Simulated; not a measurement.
# The crystal structure of Ti₂Cd

Ti₂Cd in the tetragonal space group I4/mmm, a = 2.782 Å and c = 13.127 Å. This is the relaxed structure, by LDA.

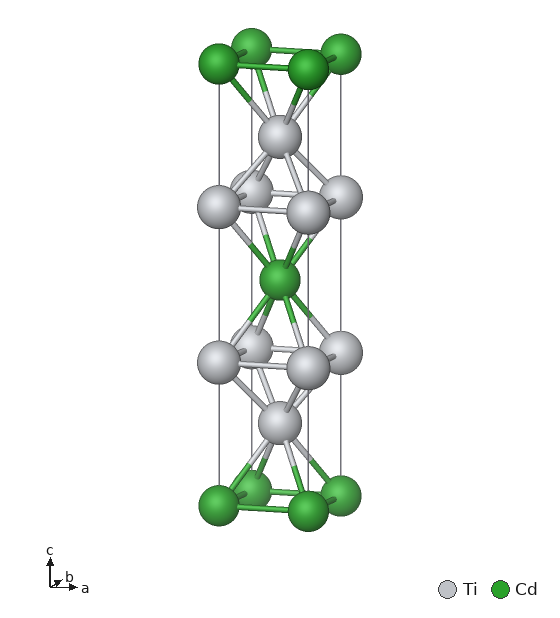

The frame is the conventional cell.

Each Ti has eight Ti neighbours, 2.77–2.78 Å away. Around each Cd lie eight Ti and four Cd, at the corners of a distorted cuboctahedron, four at 2.78 Å and eight at 3.03 Å.

With 2 formula units in a cell of 101.6 Å³ the density is 6.80 g/cm³. Whether Ti₂Cd takes this structure at room conditions isn't tested here.

The run (cell relaxation, LDA, Ti2Cd, 3 atoms, k-mesh 19×19×19, cutoff 420 eV) took 2.8 min on 1 thread of Intel Xeon Platinum 8488C (Sapphire Rapids), shared host.
